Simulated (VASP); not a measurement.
# Bands of Ir along high-symmetry lines

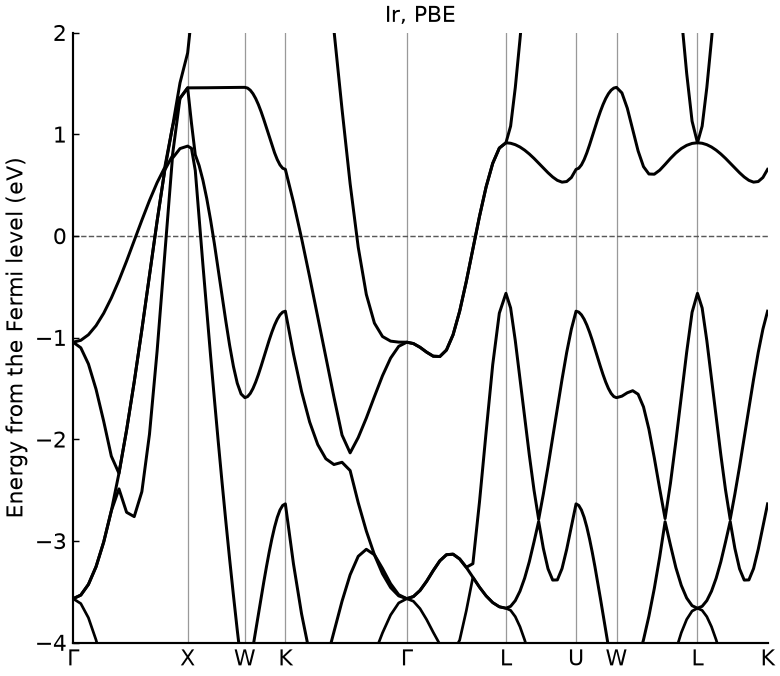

Iridium (Ir) in the cubic space group Fm3̄m, a = 3.890 Å. The plot shows bands calculated in VASP with the PBE functional (17 × 17 × 17 k-points). Zero is the Fermi level.

Four bands cross the Fermi level on these lines, so there is no gap. The lowest of them runs from −4.51 eV at W to 0.88 eV at X. Another, higher up, runs from −3.57 eV at Γ to 1.46 eV at X. No spin–orbit coupling is included, which for Ir changes the bands noticeably.

Cost of the run (VASP, SCF and bands, PBE, Ir, 1 atom, k-mesh 17×17×17, cutoff 400 eV): 17 s of wall time on 2 MPI ranks of Intel Xeon Platinum 8375C at 2.90GHz (Ice Lake), shared host.
